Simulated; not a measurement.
**H2O2 (triplet): the correlation ladder at distance O1–H3 along a hydrogen transfer = 1.201 Å, cc-pVDZ**

How much of the correlation energy of H2O2 (triplet) does each wave-function method recover here?

Program: an electronic-structure code, Gaussian basis. Level of theory: cc-pVDZ, core rule «outside noble gas», up to 2 orbitals frozen. These are calculated values, not measurements.

The runs, in order: UHF; CCSD(T) on ROHF; CCSD(T) on UHF; BCCD(T) on ROHF; CISD; CCSDT(Q) on ROHF; CCSDT(Q) on UHF; CASSCF and MRCISD+Q, 4 electrons in 4 orbitals; CASSCF and NEVPT2, 4 electrons in 4 orbitals; CASSCF and MRCISD+Q, 14 electrons in 10 orbitals; CASSCF and NEVPT4(SD), 14 electrons in 10 orbitals; CASSCF and NEVPT2, 14 electrons in 10 orbitals.

7 further runs of the same task are left out: 7 that didn't finish.

### 1 What is computed

The geometry derives from fragments relaxed apart (PBE0/def2-TZVP) and kept rigid, so it is no stationary point. A hydrogen atom is moved between rigid fragments.

4 atoms, charge 0, spin multiplicity 3.

Atoms are counted from 1 here; the program's logs count them from 0.

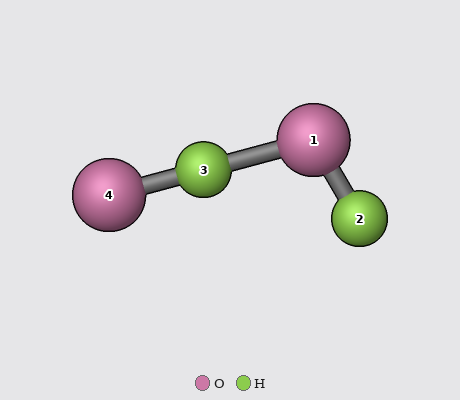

The structure; oxygen pink, hydrogen green; atoms are numbered from 1 in the order of the file.

In the tables R marks a restricted open-shell determinant and U an unrestricted one; 'pair' is the active space of 4 electrons in 4 orbitals; 'valence' is the active space of 14 electrons in 10 orbitals; energies count from the table's Hartree-Fock row.

### 2 UHF

File in.yaml:

```yaml
crystal:
  periodic: [false, false, false]
  atoms:
    - {symbol: O, position_ang: [-1.077591, -0.027457, 0.000000]}
    - {symbol: H, position_ang: [-1.326900, 0.899119, 0.000000]}
    - {symbol: H, position_ang: [0.123409, -0.027457, 0.000000]}
    - {symbol: O, position_ang: [1.153409, -0.027457, 0.000000]}
basis:
  gaussian: {orbitals: cc-pVDZ}
magnetization: {spin_polarized: true, initial_magnetization: 2}
hamiltonian: {xc: hf}
output: {orbitals: {seedname: orbitals}}
```

Launch:

```console
$ dft run in.yaml --threads 1 --pin off --events-out ev --progress --plain --max-ram 2393MiB
```

What it wrote:

```text
Functional definition: HF
  name "HF"
  cite "Fock, Z. Phys. 61, 126 (1930) doi:10.1007/BF01340294"
  parent pbe
  exchange = exact_x
  correlation = 0
343 factors; integrals over basis functions are off by at most 1.5e-3 eV
mean field evaluation 1: about -4099.5202 eV, gradient 1.6e1 eV
mean field evaluation 2: about -4099.5405 eV, gradient 1.6e1 eV
mean field evaluation 4: about -4101.8315 eV, gradient 3.4e0 eV
mean field evaluation 8: about -4102.1804 eV, gradient 4.6e-1 eV
mean field evaluation 16: about -4102.1916 eV, gradient 6.8e-5 eV
mean field evaluation 32: about -4102.1680 eV, gradient 5.5e-2 eV
mean field evaluation 64: about -4101.8006 eV, gradient 2.1e0 eV
mean field evaluation 96: about -4102.1007 eV, gradient 2.3e0 eV
mean field evaluation 128: about -4100.5978 eV, gradient 1.6e0 eV
mean field evaluation 160: about -4099.0408 eV, gradient 1.1e1 eV
mean field evaluation 192: about -4102.1592 eV, gradient 2.9e-1 eV
mean field evaluation 224: about -4080.4190 eV, gradient 3.1e1 eV
mean field -4102.19162777 eV, -150.7527617554 hartree, gradient 7.2e-6 eV, S^2 2.033354; 6 other end points of the search recorded, 0 dependent functions left out
reference -4102.19162777 eV, -150.7527617554 hartree; 10, 8 occupied and 28, 30 virtual orbitals, 343 factors
Total energy: -4102.19162777 eV, -150.7527617554 hartree
```

It took 0.66 s on 1 thread of Arm Neoverse V1, shared host.

From the report: ⟨S²⟩ of the determinant 2.033 (pure triplet: 2.00).

### 3 CCSD(T) on ROHF

Edit in.yaml of step 2 so:

```diff
@@ -9,4 +9,4 @@
   gaussian: {orbitals: cc-pVDZ}
-magnetization: {spin_polarized: true, initial_magnetization: 2}
-hamiltonian: {xc: hf}
-output: {orbitals: {seedname: orbitals}}
+magnetization: {spin_polarized: false, initial_magnetization: 2}
+correlation: {method: ccsd_t, electrons: outside_noble_gas}
+output: {forces: true}
```

The command is unchanged.

What it wrote, shortened:

```text
Functional definition: HF
  name "HF"
  cite "Fock, Z. Phys. 61, 126 (1930) doi:10.1007/BF01340294"
  parent pbe
[...]
343 factors; integrals over basis functions are off by at most 1.5e-3 eV
[...]
mean field -4101.78755653 eV, -150.7379124112 hartree, gradient 3.0e-6 eV, S^2 2.000000; 18 other end points of the search recorded, 0 dependent functions left out
[...]
determinant -4101.78755653 eV, -150.7379124112 hartree, with singles and doubles -4111.62995215 eV, -151.0996137786 hartree
determinant -4101.73967581 eV, -150.7361528272 hartree, with singles and doubles -4111.55947887 eV, -151.0970239333 hartree
determinant -4101.70629243 eV, -150.7349260103 hartree, with singles and doubles -4111.06022274 eV, -151.0786766091 hartree
determinant -4101.65822443 eV, -150.7331595438 hartree, with singles and doubles -4110.90371855 eV, -151.0729251860 hartree
[...]
reference -4101.78755653 eV, -150.7379124112 hartree; 8, 6 occupied and 28, 30 virtual orbitals, 343 factors
second order -8.80607740 eV of doubles, -0.22029955 eV of singles
cycle   1  -9.84954295 eV  change   -4.7e-6 eV  update   4.7e-6
[...]
cycle  14  -9.84954646 eV  change   -1.7e-8 eV  update   2.1e-8
perturbative correction -0.17081488 eV, -0.0062773309 hartree
[...]
the multipliers restart with 30 DIIS vectors
Total energy: -4111.80791787 eV, -151.1061538981 hartree
Atom 0 at    -1.077591    -0.027457     0.000000 Å, force    -1.139980    -0.830153    -0.000000 eV/Å
Atom 1 at    -1.326900     0.899119     0.000000 Å, force    -0.061984     0.975601     0.000000 eV/Å
Atom 2 at     0.123409    -0.027457     0.000000 Å, force    -0.877465    -0.495425    -0.000000 eV/Å
Atom 3 at     1.153409    -0.027457     0.000000 Å, force     2.079429     0.349977    -0.000000 eV/Å
Dipole moment:    -0.272350     0.326037    -0.000000 e Å
```

Wall time 24 s (1 thread of Arm Neoverse V1, shared host).

From the report: correlation -10.0204 eV; T1 0.040; largest double amplitude 0.06.

### 4 CCSD(T) on UHF

Edit in.yaml of step 3 so:

```diff
@@ -9,3 +9,3 @@
   gaussian: {orbitals: cc-pVDZ}
-magnetization: {spin_polarized: false, initial_magnetization: 2}
+magnetization: {spin_polarized: true, initial_magnetization: 2}
 correlation: {method: ccsd_t, electrons: outside_noble_gas}
```

The command is unchanged.

What it wrote, shortened:

```text
Functional definition: HF
  name "HF"
  cite "Fock, Z. Phys. 61, 126 (1930) doi:10.1007/BF01340294"
  parent pbe
[...]
343 factors; integrals over basis functions are off by at most 1.5e-3 eV
[...]
mean field -4102.19162777 eV, -150.7527617554 hartree, gradient 2.4e-6 eV, S^2 2.033353; 19 other end points of the search recorded, 0 dependent functions left out
determinant -4102.19162777 eV, -150.7527617554 hartree, with singles and doubles -4111.64322959 eV, -151.1001017157 hartree
determinant -4102.14229143 eV, -150.7509486780 hartree, with singles and doubles -4111.57229225 eV, -151.0974948162 hartree
determinant -4101.91239296 eV, -150.7425000653 hartree, with singles and doubles -4111.06302725 eV, -151.0787796729 hartree
determinant -4101.85988214 eV, -150.7405703282 hartree, with singles and doubles -4110.90667537 eV, -151.0730338471 hartree
[...]
reference -4102.19162777 eV, -150.7527617554 hartree; 8, 6 occupied and 28, 30 virtual orbitals, 343 factors
second order -8.65097792 eV of doubles, -0.00000000 eV of singles
cycle   1  -9.45711555 eV  change   -1.6e-6 eV  update   4.1e-6
[...]
cycle  10  -9.45711399 eV  change   -6.1e-9 eV  update   2.0e-8
perturbative correction -0.16265345 eV, -0.0059774042 hartree
[...]
the multipliers restart with 30 DIIS vectors
Total energy: -4111.81139522 eV, -151.1062816884 hartree
Atom 0 at    -1.077591    -0.027457     0.000000 Å, force    -1.128408    -0.827330     0.000000 eV/Å
Atom 1 at    -1.326900     0.899119     0.000000 Å, force    -0.063125     0.973803    -0.000000 eV/Å
Atom 2 at     0.123409    -0.027457     0.000000 Å, force    -0.910911    -0.496182     0.000000 eV/Å
Atom 3 at     1.153409    -0.027457     0.000000 Å, force     2.102445     0.349709    -0.000000 eV/Å
Dipole moment:    -0.270963     0.325891    -0.000000 e Å
```

It took 25 s on 1 thread of Arm Neoverse V1, shared host.

From the report: ⟨S²⟩ of the determinant 2.033 (pure triplet: 2.00); correlation -9.6198 eV; T1 0.024; largest double amplitude 0.06.

### 5 BCCD(T) on ROHF

Edit in.yaml of step 4 so:

```diff
@@ -9,4 +9,3 @@
   gaussian: {orbitals: cc-pVDZ}
-magnetization: {spin_polarized: true, initial_magnetization: 2}
-correlation: {method: ccsd_t, electrons: outside_noble_gas}
-output: {forces: true}
+magnetization: {spin_polarized: false, initial_magnetization: 2}
+correlation: {method: bccd_t, electrons: outside_noble_gas}
```

Same command.

What it wrote, shortened:

```text
Functional definition: HF
  name "HF"
  cite "Fock, Z. Phys. 61, 126 (1930) doi:10.1007/BF01340294"
  parent pbe
[...]
343 factors; integrals over basis functions are off by at most 1.5e-3 eV
[...]
mean field -4101.78755653 eV, -150.7379124112 hartree, gradient 3.0e-6 eV, S^2 2.000000; 18 other end points of the search recorded, 0 dependent functions left out
[...]
determinant -4101.78755653 eV, -150.7379124112 hartree, with singles and doubles -4111.62995215 eV, -151.0996137786 hartree
determinant -4101.73967581 eV, -150.7361528272 hartree, with singles and doubles -4111.55947887 eV, -151.0970239333 hartree
determinant -4101.70629243 eV, -150.7349260103 hartree, with singles and doubles -4111.06022274 eV, -151.0786766091 hartree
determinant -4101.65822443 eV, -150.7331595438 hartree, with singles and doubles -4110.90371855 eV, -151.0729251860 hartree
[...]
determinant -4098.64798838 eV, -150.6225354097 hartree, with singles and doubles -4110.39441363 eV, -151.0542085753 hartree
determinant -4101.78755653 eV, -150.7379124112 hartree, with singles and doubles -4111.63709475 eV, -151.0998762643 hartree
determinant -4101.73967581 eV, -150.7361528272 hartree, with singles and doubles -4111.56330979 eV, -151.0971647169 hartree
[...]
2 core orbitals not correlated: weight in the atoms' cores, before any rotation towards them, 1.000 or more for the frozen orbitals, at most 0.000 for the correlated occupied ones
reference -4101.78755653 eV, -150.7379124112 hartree; 8, 6 occupied and 28, 30 virtual orbitals, 343 factors
second order -8.80607740 eV of doubles, -0.22029955 eV of singles
cycle   1  -9.83759981 eV  change    1.2e-2 eV  update   2.1e-2
[...]
cycle  13  -9.83790166 eV  change    1.6e-6 eV  update   1.3e-5
perturbative correction -0.18541144 eV, -0.0068137449 hartree
Total energy: -4111.81086964 eV, -151.1062623739 hartree
```

Wall time 7 s (1 thread of Arm Neoverse V1, shared host).

From the report: correlation -10.0233 eV; largest double amplitude 0.05.

### 6 CISD

Edit in.yaml of step 5 so:

```diff
@@ -10,2 +10,2 @@
 magnetization: {spin_polarized: false, initial_magnetization: 2}
-correlation: {method: bccd_t, electrons: outside_noble_gas}
+correlation: {active_space: {ras: {orbitals: [6, 2, 28], electrons: 14, max_holes: 2, max_particles: 2}, fixed_orbitals: true}}
```

Launched as before.

What it wrote, shortened:

```text
Functional definition: HF
  name "HF"
  cite "Fock, Z. Phys. 61, 126 (1930) doi:10.1007/BF01340294"
  parent pbe
[...]
343 factors; integrals over basis functions are off by at most 1.5e-3 eV
[...]
mean field -4101.78755653 eV, -150.7379124112 hartree, gradient 3.0e-6 eV, S^2 2.000000; 16 other end points of the search recorded, 0 dependent functions left out
reference -4101.78755653 eV, -150.7379124112 hartree; 10, 8 occupied and 28, 30 virtual orbitals, 343 factors
state -4110.89651262 eV, -151.0726603730 hartree
Total energy: -4110.89651262 eV, -151.0726603730 hartree
```

Run time: 5.5 s. Hardware: 1 thread of Arm Neoverse V1, shared host.

From the report: 124,232 determinants.

### 7 CCSDT(Q) on ROHF

Edit in.yaml of step 6 so:

```diff
@@ -10,2 +10,2 @@
 magnetization: {spin_polarized: false, initial_magnetization: 2}
-correlation: {active_space: {ras: {orbitals: [6, 2, 28], electrons: 14, max_holes: 2, max_particles: 2}, fixed_orbitals: true}}
+correlation: {method: ccsdt_q, electrons: outside_noble_gas}
```

Launched as before.

What it wrote, shortened:

```text
Functional definition: HF
  name "HF"
  cite "Fock, Z. Phys. 61, 126 (1930) doi:10.1007/BF01340294"
  parent pbe
[...]
611 factors; integrals over basis functions are off by at most 2.6e-7 eV
[...]
mean field -4101.78759434 eV, -150.7379138004 hartree, gradient 3.0e-6 eV, S^2 2.000000; 18 other end points of the search recorded, 0 dependent functions left out
[...]
determinant -4101.78759434 eV, -150.7379138004 hartree, with singles and doubles -4111.62999702 eV, -151.0996154276 hartree
determinant -4101.73971345 eV, -150.7361542101 hartree, with singles and doubles -4111.55952338 eV, -151.0970255689 hartree
determinant -4101.70632481 eV, -150.7349272002 hartree, with singles and doubles -4111.06026296 eV, -151.0786780871 hartree
determinant -4101.65825660 eV, -150.7331607263 hartree, with singles and doubles -4110.90375796 eV, -151.0729266344 hartree
[...]
determinant -4098.64803046 eV, -150.6225369559 hartree, with singles and doubles -4110.39447906 eV, -151.0542109800 hartree
determinant -4101.78759434 eV, -150.7379138004 hartree, with singles and doubles -4111.63713925 eV, -151.0998778996 hartree
determinant -4101.73971345 eV, -150.7361542101 hartree, with singles and doubles -4111.56335413 eV, -151.0971663465 hartree
[...]
2 core orbitals not correlated: weight in the atoms' cores, before any rotation towards them, 1.000 or more for the frozen orbitals, at most 0.000 for the correlated occupied ones
reference -4101.78759434 eV, -150.7379138004 hartree; 8, 6 occupied and 28, 30 virtual orbitals, 611 factors
second order -8.80611321 eV of doubles, -0.22029941 eV of singles
cycle   1  -9.46256103 eV  change   -4.3e-1 eV  update   8.4e-2
[...]
cycle  38  -10.04522919 eV  change   -9.0e-7 eV  update   1.3e-6
perturbative correction -0.02135738 eV, -0.0007848691 hartree
Total energy: -4111.85418090 eV, -151.1078540332 hartree
```

Wall time 53 s (1 thread of Arm Neoverse V1, shared host); peak memory 0.62 GiB.

From the report: correlation -10.0666 eV; T1 0.042; largest double amplitude 0.07.

### 8 CCSDT(Q) on UHF

Edit in.yaml of step 7 so:

```diff
@@ -9,3 +9,3 @@
   gaussian: {orbitals: cc-pVDZ}
-magnetization: {spin_polarized: false, initial_magnetization: 2}
+magnetization: {spin_polarized: true, initial_magnetization: 2}
 correlation: {method: ccsdt_q, electrons: outside_noble_gas}
```

The command is unchanged.

What it wrote, shortened:

```text
Functional definition: HF
  name "HF"
  cite "Fock, Z. Phys. 61, 126 (1930) doi:10.1007/BF01340294"
  parent pbe
[...]
611 factors; integrals over basis functions are off by at most 2.6e-7 eV
[...]
mean field -4102.19166592 eV, -150.7527631571 hartree, gradient 2.4e-6 eV, S^2 2.033354; 19 other end points of the search recorded, 0 dependent functions left out
determinant -4102.19166592 eV, -150.7527631571 hartree, with singles and doubles -4111.64327439 eV, -151.1001033617 hartree
determinant -4102.14232930 eV, -150.7509500700 hartree, with singles and doubles -4111.57233678 eV, -151.0974964527 hartree
determinant -4101.91242469 eV, -150.7425012312 hartree, with singles and doubles -4111.06306735 eV, -151.0787811466 hartree
determinant -4101.85991365 eV, -150.7405714863 hartree, with singles and doubles -4110.90671463 eV, -151.0730352901 hartree
determinant -4100.59251744 eV, -150.6939955344 hartree, with singles and doubles -4110.95083072 eV, -151.0746565266 hartree
determinant -4099.56223982 eV, -150.6561335303 hartree, with singles and doubles -4108.62215366 eV, -150.9890792229 hartree
determinant -4102.19166592 eV, -150.7527631571 hartree, with singles and doubles -4111.64878619 eV, -151.1003059167 hartree
determinant -4102.14232930 eV, -150.7509500700 hartree, with singles and doubles -4111.57459654 eV, -151.0975794974 hartree
2 core orbitals not correlated: weight in the atoms' cores, before any rotation towards them, 1.000 or more for the frozen orbitals, at most 0.000 for the correlated occupied ones
reference -4102.19166592 eV, -150.7527631571 hartree; 8, 6 occupied and 28, 30 virtual orbitals, 611 factors
second order -8.65101133 eV of doubles, -0.00000000 eV of singles
cycle   1  -9.12733393 eV  change   -4.8e-1 eV  update   7.2e-2
[...]
cycle  34  -9.64299835 eV  change   -5.6e-7 eV  update   9.1e-7
perturbative correction -0.02141315 eV, -0.0007869188 hartree
Total energy: -4111.85607742 eV, -151.1079237290 hartree
```

Run time: 46 s. Hardware: 1 thread of Arm Neoverse V1, shared host; peak memory 0.45 GiB.

From the report: ⟨S²⟩ of the determinant 2.033 (pure triplet: 2.00); correlation -9.6644 eV; T1 0.027; largest double amplitude 0.07.

### 9 CASSCF and MRCISD+Q, 4 electrons in 4 orbitals

Edit in.yaml of step 8 so:

```diff
@@ -9,3 +9,3 @@
   gaussian: {orbitals: cc-pVDZ}
-magnetization: {spin_polarized: true, initial_magnetization: 2}
-correlation: {method: ccsdt_q, electrons: outside_noble_gas}
+magnetization: {spin_polarized: false, initial_magnetization: 2}
+correlation: {method: fic_mrcisd_q, electrons: outside_noble_gas, active_space: {window: {electrons: 4, orbitals: 4}}}
```

The command is unchanged.

What it wrote, shortened:

```text
Functional definition: HF
  name "HF"
  cite "Fock, Z. Phys. 61, 126 (1930) doi:10.1007/BF01340294"
  parent pbe
[...]
343 factors; integrals over basis functions are off by at most 1.5e-3 eV
[...]
mean field -4101.78755653 eV, -150.7379124112 hartree, gradient 3.0e-6 eV, S^2 2.000000; 16 other end points of the search recorded, 0 dependent functions left out
reference -4101.78755653 eV, -150.7379124112 hartree; 10, 8 occupied and 28, 30 virtual orbitals, 343 factors
state -4102.61540004 eV, -150.7683350990 hartree
contracted CI cycle   1: correlation 0.00000000 eV, 0.0000000000 hartree, residual 3.28e1 eV
contracted CI cycle   2: correlation -8.25168495 eV, -0.3032438288 hartree, residual 4.26e0 eV
contracted CI cycle   3: correlation -8.42991980 eV, -0.3097938388 hartree, residual 9.26e-1 eV
contracted CI cycle   4: correlation -8.43979140 eV, -0.3101566131 hartree, residual 2.46e-1 eV
contracted CI cycle   5: correlation -8.44069105 eV, -0.3101896746 hartree, residual 1.13e-1 eV
contracted CI cycle   6: correlation -8.44089800 eV, -0.3101972802 hartree, residual 5.68e-2 eV
contracted CI cycle   7: correlation -8.44095155 eV, -0.3101992480 hartree, residual 2.53e-2 eV
contracted CI cycle   8: correlation -8.44096070 eV, -0.3101995841 hartree, residual 9.74e-3 eV
contracted CI cycle   9: correlation -8.44096209 eV, -0.3101996355 hartree, residual 4.29e-3 eV
contracted CI cycle  10: correlation -8.44096241 eV, -0.3101996470 hartree, residual 2.28e-3 eV
contracted CI cycle  11: correlation -8.44096252 eV, -0.3101996512 hartree, residual 1.48e-3 eV
state -4102.61540004 eV, -150.7683350990 hartree; corrected -4111.70941794 eV, -151.1025340927 hartree
Total energy: -4111.70941794 eV, -151.1025340927 hartree
```

Wall time 2.2 s (1 thread of Arm Neoverse V1, shared host).

From the report: 18 determinants; active occupations 1.97, 1.00, 1.00, 0.03.

### 10 CASSCF and NEVPT2, 4 electrons in 4 orbitals

Edit in.yaml of step 9 so:

```diff
@@ -10,2 +10,2 @@
 magnetization: {spin_polarized: false, initial_magnetization: 2}
-correlation: {method: fic_mrcisd_q, electrons: outside_noble_gas, active_space: {window: {electrons: 4, orbitals: 4}}}
+correlation: {method: sc_nevpt2, electrons: outside_noble_gas, active_space: {window: {electrons: 4, orbitals: 4}}}
```

The command is unchanged.

What it wrote, shortened:

```text
Functional definition: HF
  name "HF"
  cite "Fock, Z. Phys. 61, 126 (1930) doi:10.1007/BF01340294"
  parent pbe
[...]
343 factors; integrals over basis functions are off by at most 1.5e-3 eV
[...]
mean field -4101.78755653 eV, -150.7379124112 hartree, gradient 3.0e-6 eV, S^2 2.000000; 16 other end points of the search recorded, 0 dependent functions left out
reference -4101.78755653 eV, -150.7379124112 hartree; 10, 8 occupied and 28, 30 virtual orbitals, 343 factors
state -4102.61540004 eV, -150.7683350990 hartree
state -4102.61540004 eV, -150.7683350990 hartree; corrected -4110.96421549 eV, -151.0751484077 hartree
Total energy: -4110.96421549 eV, -151.0751484077 hartree
```

Wall time 1.8 s (1 thread of Arm Neoverse V1, shared host).

From the report: 18 determinants; active occupations 1.97, 1.00, 1.00, 0.03.

### 11 CASSCF and MRCISD+Q, 14 electrons in 10 orbitals

Edit in.yaml of step 10 so:

```diff
@@ -10,2 +10,2 @@
 magnetization: {spin_polarized: false, initial_magnetization: 2}
-correlation: {method: sc_nevpt2, electrons: outside_noble_gas, active_space: {window: {electrons: 4, orbitals: 4}}}
+correlation: {method: fic_mrcisd_q, electrons: outside_noble_gas, active_space: {window: {electrons: 14, orbitals: 10}, shells: [{species: H, l: s, shell: 1}, {species: O, l: s, shell: 2}, {species: O, l: p, shell: 2}]}}
```

Same command.

What it wrote, shortened:

```text
Functional definition: HF
  name "HF"
  cite "Fock, Z. Phys. 61, 126 (1930) doi:10.1007/BF01340294"
  parent pbe
[...]
611 factors; integrals over basis functions are off by at most 2.6e-7 eV
[...]
mean field -4101.78759434 eV, -150.7379138004 hartree, gradient 3.0e-6 eV, S^2 2.000000; 16 other end points of the search recorded, 0 dependent functions left out
reference -4101.78759434 eV, -150.7379138004 hartree; 10, 8 occupied and 28, 30 virtual orbitals, 611 factors
state -4103.57839377 eV, -150.8037244657 hartree
contracted CI cycle   1: correlation 0.00000000 eV, 0.0000000000 hartree, residual 3.15e1 eV
contracted CI cycle   2: correlation -7.43778465 eV, -0.2733335444 hartree, residual 5.22e0 eV
contracted CI cycle   3: correlation -7.68099486 eV, -0.2822713547 hartree, residual 1.03e0 eV
contracted CI cycle   4: correlation -7.69150221 eV, -0.2826574929 hartree, residual 2.60e-1 eV
contracted CI cycle   5: correlation -7.69212626 eV, -0.2826804263 hartree, residual 5.99e-2 eV
contracted CI cycle   6: correlation -7.69215944 eV, -0.2826816455 hartree, residual 1.23e-2 eV
contracted CI cycle   7: correlation -7.69216079 eV, -0.2826816952 hartree, residual 2.38e-3 eV
contracted CI cycle   8: correlation -7.69216084 eV, -0.2826816970 hartree, residual 4.54e-4 eV
state -4103.57839377 eV, -150.8037244657 hartree; corrected -4111.78817770 eV, -151.1054284603 hartree
Total energy: -4111.78817770 eV, -151.1054284603 hartree
Checks for a lower state left out: starts, orbital_swaps
```

Run time: 7 s. Hardware: 1 thread of Arm Neoverse V1, shared host; peak memory 0.54 GiB.

From the report: 7,168 determinants; active occupations 2.00, 2.00, 2.00, 1.99, 1.98, 1.97, 1.01, 1.00, 0.03, 0.02.

(Continued in part 2 of 2.)
